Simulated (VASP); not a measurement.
# Lattice of CaP2Ru2 across functionals and dispersion corrections

How close do the usual functionals, with and without dispersion, come to the cell of CaP2Ru2? The levels: LDA, PBEsol, r2SCAN, r2SCAN + rVV10, vdW-DF-cx, SCAN and rev-vdW-DF2. The start is a computed cell from the Materials Project.

Program: VASP 6.6.1. Level of theory: PBEsol; plane waves and PAW (Ca_sv, P, Ru_pv), in the first sound run; inputs show where later runs differ. Results are calculated unless marked as measured.

The experiments to compare with:

For CaRu2P2, 122-type tetragonal (polycrystalline precursor, almost phase pure), “Construction of A-B hetero-layer intermetallic crystals: case studies of the 1144-phase TM-phosphides itAB(TM)4P4 (TM=Fe, Ru, Co, Ni” (2021, arxiv:2103.15344) gives, by powder XRD, GSAS refinement: lattice constant a 4.044 ± 0.004 Å [precursor powder described as almost phase pure].

## Step 1: The starting structure

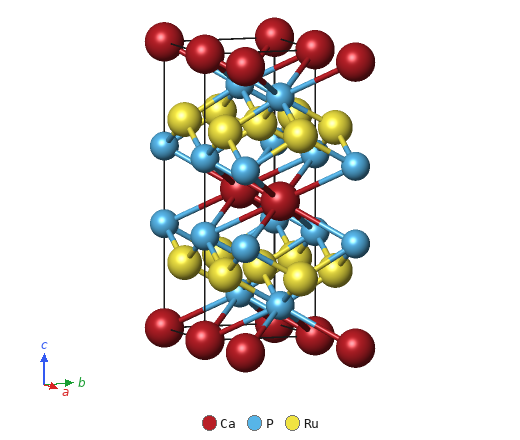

The cell as given, slightly off an axis (calcium red, phosphorus blue, ruthenium yellow). 2×1×1 cells are drawn. This picture shows the conventional cell, with its axes. Some periodic images of atoms are drawn too.

Structure file:

```cif
data_structure
_symmetry_space_group_name_H-M 'P 1'
_symmetry_Int_Tables_number 1
_cell_length_a 5.7294
_cell_length_b 5.7294
_cell_length_c 5.7294
_cell_angle_alpha 138.640
_cell_angle_beta 138.640
_cell_angle_gamma 59.924
_cell_volume 81.28
loop_
_atom_site_label
_atom_site_type_symbol
_atom_site_fract_x
_atom_site_fract_y
_atom_site_fract_z
_atom_site_occupancy
Ca1 Ca 0.00000 0.00000 0.00000 1
P2 P 0.63571 0.63571 0.00000 1
P3 P 0.36429 0.36429 0.00000 1
Ru4 Ru 0.75000 0.25000 0.50000 1
Ru5 Ru 0.25000 0.75000 0.50000 1
```

## Step 2: Relaxation with LDA

The start need not lie at this functional's minimum. ISIF = 3 frees volume, shape and positions, and EDIFFG sets the threshold on forces and stress at which the search stops. LDA, the lowest rung, knows the local density alone.

The input, INCAR:

```
SYSTEM = CaP2Ru2
PREC = Accurate
ENCUT = 520
EDIFF = 1E-06
NELM = 100
ISMEAR = -1
SIGMA = 0.05
LREAL = .FALSE.
ALGO = Normal
GGA = CA
NBANDS = 30
LASPH = .TRUE.
LORBIT = 11
LWAVE = .FALSE.
LCHARG = .FALSE.
KPAR = 4
IBRION = 2
NSW = 60
ISIF = 3
EDIFFG = -0.01
```

The input, POSCAR:

```
CaP2Ru2
1.0
   -2.0232976856      2.0232976856      4.9636705479
    2.0232976856     -2.0232976856      4.9636705479
    2.0232976856      2.0232976856     -4.9636705479
Ca P Ru
1 2 2
Direct
    0.0000000000      0.0000000000      0.0000000000
    0.6357114000      0.6357114000      0.0000000000
    0.3642886000      0.3642886000      0.0000000000
    0.7500000000      0.2500000000      0.5000000000
    0.2500000000      0.7500000000      0.5000000000
```

The input, KPOINTS:

```
Automatic mesh
0
Gamma
9 9 9
0 0 0
```

Potentials, in the order of the species: Ca_sv, P and Ru_pv (PBE family, release 64).

Run with:

```
$ mpirun -np 4 vasp_std
```

Log:

```text
[banner, memory and clock lines left out]
running    4 mpi-ranks, on    1 nodes
[...]
|                                                                             |
|               ----> ADVICE to this user running VASP <----                  |
|                                                                             |
|     You enforced a specific xc type in the INCAR file but a different       |
|     [... a line on the potential file left out ...]
|     I HOPE YOU KNOW WHAT YOU ARE DOING!                                     |
|                                                                             |

 LDA part: xc-table for (Slater(with rela. corr.)+CA(PZ))
 , standard interpolation
 POSCAR, INCAR and KPOINTS ok, starting setup
[...]
entering main loop
       N       E                     dE             d eps       ncg     rms          rms(c)
DAV:   1     0.477992111492E+03    0.47799E+03   -0.26589E+04  4500   0.162E+03
DAV:   2    -0.186613482841E+02   -0.49665E+03   -0.48180E+03  4776   0.461E+02
DAV:   3    -0.415936759972E+02   -0.22932E+02   -0.22240E+02  6230   0.917E+01
DAV:   4    -0.423610400419E+02   -0.76736E+00   -0.76510E+00  7232   0.134E+01
[...]
DAV:  12    -0.406998909766E+02   -0.90320E-05   -0.41166E-05  5766   0.411E-02    0.219E-02
DAV:  13    -0.406998890761E+02    0.19005E-05   -0.92750E-06  5460   0.182E-02    0.656E-03
DAV:  14    -0.406998891160E+02   -0.39915E-07   -0.10248E-06  3600   0.551E-03
   1 F= -.40699889E+02 E0= -.40694572E+02  d E =-.406999E+02
[... from here on, the cycles between the ionic steps are left out ...]
   2 F= -.40642729E+02 E0= -.40637664E+02  d E =0.571598E-01
   3 F= -.40744474E+02 E0= -.40739248E+02  d E =-.445847E-01
   4 F= -.40765846E+02 E0= -.40760561E+02  d E =-.213723E-01
   5 F= -.40777234E+02 E0= -.40771489E+02  d E =-.327604E-01
   6 F= -.40781291E+02 E0= -.40775770E+02  d E =-.368174E-01
   7 F= -.40781399E+02 E0= -.40775846E+02  d E =-.369252E-01
   8 F= -.40782273E+02 E0= -.40776879E+02  d E =-.874023E-03
   9 F= -.40782599E+02 E0= -.40777152E+02  d E =-.120037E-02
  10 F= -.40782408E+02 E0= -.40777046E+02  d E =0.191903E-03
[...]
hard stop encountered!  aborting job ...
[...]
|     The electronic self-consistency was not achieved in the given           |
[...]
soft stop encountered!  aborting job ...
  11 F= -.40782847E+02 E0= -.40777437E+02  d E =-.108198E-01
 deleting file STOPCAR
```

Wall time 15 min (4 MPI ranks of Intel Xeon Platinum 8375C at 2.90GHz (Ice Lake), shared host); peak memory 1.6 GiB.

The logs omit lines about the potential files and the build; timing stands in the text.

The run was stopped at its time limit, by a STOPCAR file.

By then 10 ionic steps had been finished.

More ranks or a longer limit would be the way on, or going on from the last geometry.

## Step 3: Relaxation with PBEsol

This step: PBEsol; plane waves and PAW (Ca_sv, P, Ru_pv) (VASP 6.6.1).

PBEsol restores the gradient expansion of exchange and is tuned for the cells of solids.

INCAR: that of step 2 with these lines changed.

```diff
@@ -9,3 +9,3 @@
 ALGO = Normal
-GGA = CA
+GGA = PS
 NBANDS = 30
```

POSCAR is that of step 2.

KPOINTS is that of step 2.

Run with:

```
$ mpirun -np 4 vasp_std
```

Log:

```text
[banner, memory and clock lines left out]
running    4 mpi-ranks, on    1 nodes
 distrk:  each k-point on    1 cores,    4 groups
 distr:  one band on    1 cores,    1 groups

 POSCAR found type information on POSCAR CaP Ru
 POSCAR found :  3 types and       5 ions
 [... a notice as in an earlier step ...]

 LDA part: xc-table for (Slater+PW92), standard interpolation
 POSCAR, INCAR and KPOINTS ok, starting setup
 FFT: planning ... GRIDC
 FFT: planning ... GRID_SOFT
 FFT: planning ... GRID
 WAVECAR not read
 entering main loop
       N       E                     dE             d eps       ncg     rms          rms(c)
DAV:   1     0.479843458064E+03    0.47984E+03   -0.26621E+04  4500   0.162E+03
DAV:   2    -0.166506584275E+02   -0.49649E+03   -0.48171E+03  4770   0.462E+02
DAV:   3    -0.395778174820E+02   -0.22927E+02   -0.22227E+02  6256   0.918E+01
DAV:   4    -0.403359579630E+02   -0.75814E+00   -0.75597E+00  7240   0.133E+01
DAV:   5    -0.403471824773E+02   -0.11225E-01   -0.11219E-01  5866   0.165E+00    0.249E+01
DAV:   6    -0.392533011081E+02    0.10939E+01   -0.10633E+01  5484   0.209E+01    0.711E+00
DAV:   7    -0.389266324191E+02    0.32667E+00   -0.26748E+00  5386   0.108E+01    0.653E+00
DAV:   8    -0.388431547496E+02    0.83478E-01   -0.34346E-01  5364   0.400E+00    0.982E-01
DAV:   9    -0.388398280538E+02    0.33267E-02   -0.36749E-02  6670   0.975E-01    0.303E-01
DAV:  10    -0.388392134995E+02    0.61455E-03   -0.39392E-03  5758   0.392E-01    0.138E-01
DAV:  11    -0.388392268067E+02   -0.13307E-04   -0.38751E-04  5842   0.100E-01    0.595E-02
DAV:  12    -0.388392403856E+02   -0.13579E-04   -0.37795E-05  5806   0.348E-02    0.216E-02
DAV:  13    -0.388392387297E+02    0.16559E-05   -0.96313E-06  5420   0.184E-02    0.793E-03
DAV:  14    -0.388392388744E+02   -0.14471E-06   -0.10540E-06  3600   0.566E-03
   1 F= -.38839239E+02 E0= -.38833914E+02  d E =-.388392E+02
 curvature:   0.00 expect dE= 0.000E+00 dE for cont linesearch  0.000E+00
 trial: gam= 0.00000 g(F)=  0.245E-02 g(S)=  0.509E-01 ort = 0.000E+00 (trialstep = 0.100E+01)
 search vector abs. value=  0.533E-01
 bond charge predicted
       N       E                     dE             d eps       ncg     rms          rms(c)
DAV:   1    -0.399694281583E+02   -0.11302E+01   -0.20729E+01  4704   0.404E+01    0.106E+01
DAV:   2    -0.390977585155E+02    0.87167E+00   -0.87121E+00  4898   0.209E+01    0.425E+00
DAV:   3    -0.388533364262E+02    0.24442E+00   -0.95663E-01  4880   0.712E+00    0.115E+00
DAV:   4    -0.388363163260E+02    0.17020E-01   -0.18621E-01  6198   0.235E+00    0.495E-01
DAV:   5    -0.388378160228E+02   -0.14997E-02   -0.21431E-02  6124   0.787E-01    0.448E-01
DAV:   6    -0.388387608545E+02   -0.94483E-03   -0.29494E-03  7618   0.260E-01    0.157E-01
DAV:   7    -0.388391234193E+02   -0.36256E-03   -0.78949E-04  7340   0.124E-01    0.383E-02
DAV:   8    -0.388391228139E+02    0.60546E-06   -0.61443E-05  6992   0.430E-02    0.159E-02
DAV:   9    -0.388391231590E+02   -0.34512E-06   -0.64904E-06  5552   0.134E-02
   2 F= -.38839123E+02 E0= -.38833882E+02  d E =0.115715E-03
[... from here on, the cycles between the ionic steps are left out ...]
   3 F= -.38852889E+02 E0= -.38847611E+02  d E =-.136499E-01
   4 F= -.38866201E+02 E0= -.38860898E+02  d E =-.133127E-01
   5 F= -.38873208E+02 E0= -.38867752E+02  d E =-.203189E-01
   6 F= -.38873232E+02 E0= -.38867794E+02  d E =-.203434E-01
   7 F= -.38874036E+02 E0= -.38868746E+02  d E =-.804238E-03
   8 F= -.38874314E+02 E0= -.38868976E+02  d E =-.108130E-02
   9 F= -.38874275E+02 E0= -.38869019E+02  d E =0.389227E-04
 trial-energy change:    0.000039  1 .order    0.000017   -0.001037    0.001072
 step:   0.5078(harm=  0.5241)  dis= 0.00131  next Energy=   -38.874558 (dE=-0.245E-03)
 bond charge predicted
       N       E                     dE             d eps       ncg     rms          rms(c)
DAV:   1    -0.388786409929E+02   -0.43667E-02   -0.83252E-02  4848   0.228E+00    0.504E-01
DAV:   2    -0.388755434953E+02    0.30975E-02   -0.28373E-02  5164   0.119E+00    0.240E-01
DAV:   3    -0.388746555592E+02    0.88794E-03   -0.34362E-03  5118   0.410E-01    0.720E-02
DAV:   4    -0.388745619371E+02    0.93622E-04   -0.71242E-04  6512   0.143E-01    0.264E-02
DAV:   5    -0.388745565201E+02    0.54170E-05   -0.56913E-05  6114   0.429E-02    0.199E-02
DAV:   6    -0.388745564404E+02    0.79680E-07   -0.46523E-06  5220   0.122E-02
  10 F= -.38874556E+02 E0= -.38869260E+02  d E =-.242897E-03
 curvature:  -0.35 expect dE=-0.129E-05 dE for cont linesearch -0.329E-06
 trial: gam= 0.00000 g(F)=  0.353E-05 g(S)=  0.144E-06 ort =-0.349E-04 (trialstep = 0.954E+00)
 search vector abs. value=  0.367E-05
 reached required accuracy - stopping structural energy minimisation
```

Wall time 11 min (4 MPI ranks); peak memory 2 GiB; 45 min of CPU time.

OUTCAR, selected parts (step 3):

```text
ion  position               nearest neighbor table
   1  0.000  0.000  0.000-   4 3.20   5 3.20   4 3.20   5 3.20   4 3.20   5 3.20   4 3.20   5 3.20

  LATTYP: Found a body centered tetragonal cell.
 ALAT       =     4.0465953712
 C/A-ratio  =     2.4532576611

 Subroutine GETGRP returns: Found 16 space group operations
 (whereof 16 operations were pure point group operations)

The static configuration has the point symmetry D_4h.

 Found     75 irreducible k-points:

   k-points           NKPTS =     75   k-points in BZ     NKDIM =     75   number of bands    NBANDS=     30

   dimension x,y,z NGX =    48 NGY =   48 NGZ =   48
   dimension x,y,z NGXF=    96 NGYF=   96 NGZF=   96

   ENCUT  =  520.0 eV  38.22 Ry    6.18 a.u.  10.65 10.65 10.65*2*pi/ulx,y,z

   NELECT =      48.0000    total number of electrons

 k-points in reciprocal lattice and weights: Automatic mesh
   0.00000000  0.00000000  0.00000000       0.001
   0.11111111  0.00000000  0.00000000       0.011
   0.22222222  0.00000000  0.00000000       0.011
   0.33333333  0.00000000  0.00000000       0.011
   0.44444444  0.00000000  0.00000000       0.011
   0.11111111  0.11111111  0.00000000       0.011
   0.22222222  0.11111111  0.00000000       0.022
   0.33333333  0.11111111  0.00000000       0.022
   0.44444444  0.11111111  0.00000000       0.022
[...]
-0.44444444  0.44444444  0.44444444       0.005
  -0.44444444 -0.44444444  0.44444444       0.003

 average (electrostatic) potential at core
       1 -39.7562       2 -80.0129       3 -80.0129       4 -70.1735       5 -70.1735

 E-fermi :   9.3006

 k-point     1 :       0.0000    0.0000    0.0000
  band No.  band energies     occupation
    ...
     20       7.8733      2.00000
     21       7.9920      2.00000
     22       8.7006      1.99999
     23       8.8840      1.99952
     24       8.8840      1.99952
     25      10.0820      0.00000
     26      10.4618      0.00000
     27      11.4946      0.00000
     28      11.4946      0.00000
     29      12.2759      0.00000
    ...

 k-point     2 :       0.1111    0.0000    0.0000
  band No.  band energies     occupation
    ...
     20       7.8053      2.00000
     21       7.9089      2.00000
     22       8.5081      2.00000
     23       8.6883      1.99999
     24       8.7779      1.99994
     25       9.9636      0.00000
     26      10.5467      0.00000
     27      11.3084      0.00000
     28      11.7098      0.00000
     29      12.5214      0.00000
    ...

 k-point     3 :       0.2222    0.0000    0.0000
  band No.  band energies     occupation
    ...
     20       7.4671      2.00000
     21       7.8867      2.00000
     22       8.0188      2.00000
     23       8.2052      2.00000
     24       8.5984      2.00000
     25       9.9191      0.00001
     26      10.5128      0.00000
     27      11.2724      0.00000
     28      12.1261      0.00000
     29      13.1072      0.00000
    ...

  Total        0.0026139      0.0026139      0.0011081      0.0000000      0.0000000      0.0000000
  in kB        0.0533909      0.0533909      0.0226335      0.0000000      0.0000000      0.0000000
  external PRESSURE =       0.0431384 kB  Pullay stress =       0.0000000 kB

  energy-cutoff  :      520.00
  volume of cell :       78.44
      direct lattice vectors                 reciprocal lattice vectors
    -2.015824793  2.015824793  4.825797107     0.000000000  0.248037430  0.103609826
     2.015824793 -2.015824793  4.825797107     0.248037430  0.000000000  0.103609826
     2.015824793  2.015824793 -4.825797107     0.248037430  0.248037430  0.000000000

 POSITION                                       TOTAL-FORCE (eV/Angst)
 -----------------------------------------------------------------------------------
      0.00000      0.00000     -0.00000         0.000000      0.000000     -0.000000
      0.00000      0.00000      6.09145         0.000000      0.000000     -0.006049
      0.00000      0.00000      3.56014        -0.000000     -0.000000      0.006049
      0.00000      2.01582      2.41290         0.000000      0.000000     -0.000000
      2.01582      0.00000      2.41290         0.000000      0.000000     -0.000000
 -----------------------------------------------------------------------------------
    total drift:                                0.000000     -0.000000      0.000000

  FREE ENERGIE OF THE ION-ELECTRON SYSTEM (eV)
  ---------------------------------------------------
  free  energy   TOTEN  =       -38.8745564404 eV

  energy  without entropy=      -38.8639626789  energy(sigma->0) =      -38.86925956

 reached required accuracy - stopping structural energy minimisation

 total charge
# of ion       s       p       d       tot
------------------------------------------
    1        2.042   5.854   0.310   8.206
    2        1.017   1.420   0.000   2.437
    3        1.017   1.420   0.000   2.437
    4        0.342   6.308   6.258  12.908
    5        0.342   6.308   6.258  12.908
--------------------------------------------------
tot          4.760  21.310  12.826  38.895

[... 3 further parts left out ...]
```

CONTCAR:

```
CaP2Ru2
   1.00000000000000
    -2.0158247929591453    2.0158247929591453    4.8257971067778422
     2.0158247929591453   -2.0158247929591453    4.8257971067778422
     2.0158247929591453    2.0158247929591453   -4.8257971067778422
  Ca              P               Ru
     1     2     2
Direct
     0.0000000000000000    0.0000000000000000    0.0000000000000000
     0.6311343689961076    0.6311343689961076    0.0000000000000000
     0.3688656310038925    0.3688656310038925    0.0000000000000000
     0.7500000000000000    0.2500000000000000    0.5000000000000000
     0.2500000000000000    0.7500000000000000    0.5000000000000000
```

The PAW data sets were made with PBE, which is usual practice but a small mismatch for other functionals. The run keeps the 16 symmetry operations of its start, so it cannot find a distortion of lower symmetry.

The steps of the relaxation:

| step | energy less that of the first step (eV) | largest force (eV/Å) | pressure (GPa) | volume (Å³) |
| --- | --- | --- | --- | --- |
| 1 | 0.0000 | 0.1592 | -2.61 | 81.28 |
| 2 | 0.0001 | 0.5907 | 3.57 | 78.21 |
| 3 | -0.0136 | 0.3724 | 0.35 | 79.72 |
| 4 | -0.0270 | 0.1995 | 0.27 | 79.14 |
| 5 | -0.0340 | 0.0644 | 0.29 | 78.30 |
| 6 | -0.0340 | 0.0460 | 0.28 | 78.35 |
| 7 | -0.0348 | 0.0439 | -0.61 | 78.68 |
| 8 | -0.0351 | 0.0450 | -0.31 | 78.57 |
| 9 | -0.0350 | 0.0624 | 0.30 | 78.30 |
| 10 | -0.0353 | 0.0060 | 0.00 | 78.44 |

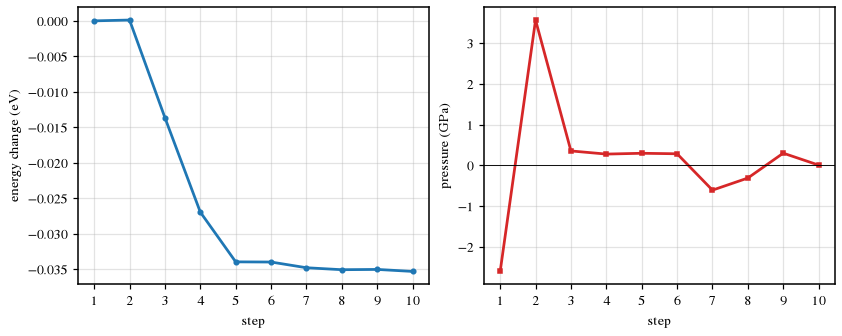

Energy and pressure along the relaxation.

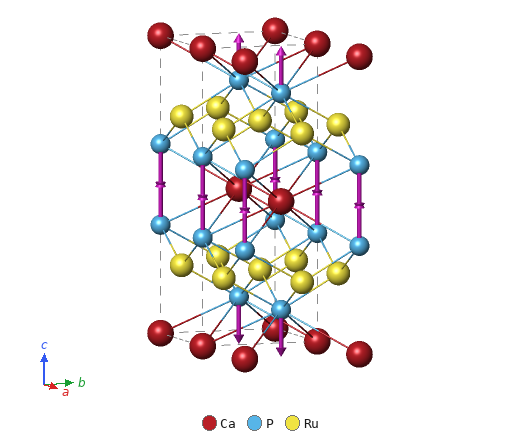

Displacements in the relaxation, exaggerated, measured against the changing cell; the longest in the cell stands for 0.04 Å. 2×1×1 conventional cells are drawn. Some periodic images of atoms are drawn too.

| conventional cell, symmetrised | before | after | change |
| --- | --- | --- | --- |
| a (Å) | 4.047 | 4.032 | -0.4 % |
| b (Å) | 4.047 | 4.032 | -0.4 % |
| c (Å) | 9.927 | 9.652 | -2.8 % |
| volume (Å³/atom) | 16.26 | 15.69 | -3.5 % |

The atoms that moved most (Å, as changes of fractional coordinates times the final cell):

```csv
atom,dx,dy,dz,length
P2,0.000,0.000,-0.044,0.044
P3,0.000,0.000,0.044,0.044
```

Final coordinates:

```xyz
5
Lattice="-2.0158 2.0158 4.8258 2.0158 -2.0158 4.8258 2.0158 2.0158 -4.8258" Properties=species:S:1:pos:R:3 pbc="T T T"
Ca    0.0000    0.0000    0.0000
P     0.0000    0.0000    6.0915
P     0.0000    0.0000    3.5601
Ru    0.0000    2.0158    2.4129
Ru    2.0158    0.0000    2.4129
```

Numbers from this step:

```yaml
electrons: 48
bands: 30
irreducible_k_points: 75
symmetry_operations: 16
free_energy_toten: -38.87 eV
energy_at_zero_smearing: -38.87 eV
fermi_energy: 9.301 eV
pressure: 0.004314 GPa
metallic: yes
scf_cycles_over_all_ionic_steps: 84
```

It ends with a largest force of 0.006 eV/Å and a pressure of 0.00 GPa. The conventional cell has a = 4.032 and c = 9.652 Å.

(Part 1 of 3 ends here.)

[Lines on the potential files, build, host, timing and source positions are cut from VASP's logs without a mark.]

[Logs are printed without paths, hosts, clocks, repeated set-up lines and the standing remarks that a program may print on its own settings, such as how far it seeks lower states.]

[Hosts, paths, dates, database ids (printed as entryN), source tags and the programs' standing remarks are cut or masked in the printed files.]

[A measured line is paired with the nearest computed mode of its activity, which favours agreement.]

[In band tables of VASP the shares of atoms and orbitals are scaled to a sum of 1 inside the atoms' spheres.]
